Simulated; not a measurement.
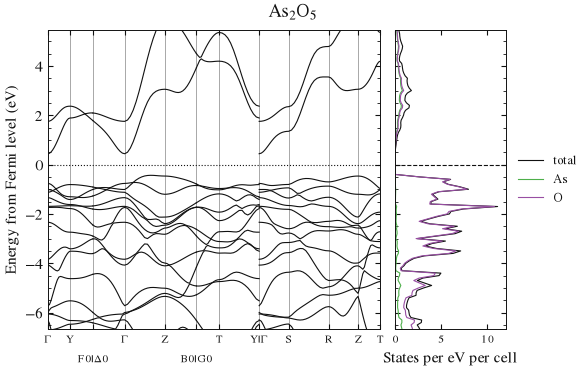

Band structure and density of states. Energies are counted from the Fermi level. The partial curves are projected on Löwdin-orthogonalised atomic shells.

Input of the run:

```
crystal:
  lattice:
    - [3.1751814767, 0.0, 0.0]
    - [0.0, 5.7223524233, 2.320610799]
    - [0.0, -5.7223524233, 2.320610799]
  atoms:
    - { symbol: As, position: [0.0, 0.6465464857, 0.3555362186] }
    - { symbol: As, position: [0.0, 0.3555362186, 0.6465464857] }
    - { symbol: O, position: [0.5, 0.4486500439, 0.198641269] }
    - { symbol: O, position: [0.0, 0.0485696266, 0.6496135388] }
    - { symbol: O, position: [0.0, 0.6525043045, 0.6525043045] }
    - { symbol: O, position: [0.0, 0.6496135388, 0.0485696266] }
    - { symbol: O, position: [0.5, 0.198641269, 0.4486500439] }
basis:
  ecutwfc: 420
kpoints:
  mp_grid: { grid: [8, 6, 6] }
  band_path:
    path:
      - [[0.0, 0.0, 0.0], [0.0, 0.5, -0.5], [0.0, 0.29111454, -0.70888546]]
      - [[0.0, -0.29111454, -0.29111454], [0.0, 0.0, 0.0], [-0.5, 0.0, 0.0], [-0.5, -0.29111454, -0.29111454]]
      - [[-0.5, 0.29111454, -0.70888546], [-0.5, 0.5, -0.5], [0.0, 0.5, -0.5]]
      - [[0.0, 0.0, 0.0], [0.0, 0.0, -0.5], [-0.5, 0.0, -0.5], [-0.5, 0.0, 0.0], [-0.5, 0.5, -0.5]]
    npoints: 14
hamiltonian:
  xc: pbe
scf:
  occupations: { method: gaussian, width: 0.02 }
  n_extra_bands: 17
output:
  forces: true
  stress: true
  eigenvalues: true
  populations: true
  dos: { projected: true, de: 0.02, nscf_kmesh: { grid: [12, 9, 9] } }
  bader: true
  write_density: true
  write_potential: true
  elf: true
  volumetric_format: npy
```

Run as:
```bash
dft run input.yaml --threads 1 --pin off --max-ram 2560MiB --backend cpu --events-out ev --progress --plain --runs-dir out
```

**Metal, semiconductor or insulator, and what is the gap?**

The material is gapped. The gap along this path is 0.88 eV and indirect, from the valence-band top between Γ and Z to the conduction-band bottom at Γ; the smallest direct gap is 1.20 eV, at Γ.

**What are the direct gaps at R, T and S?**

The direct gaps are 4.25 eV at R, 5.16 eV at T and 2.16 eV at S.

The structure is an invented one, so it need not be a known or stable phase.

Time and hardware: the PBE single point behind this (7 atoms in its input) needed 3.2 min of wall time on one thread of Arm Neoverse V1, with a peak memory of 0.62 GiB. The host was shared, so the time is rough. The program was a development build.
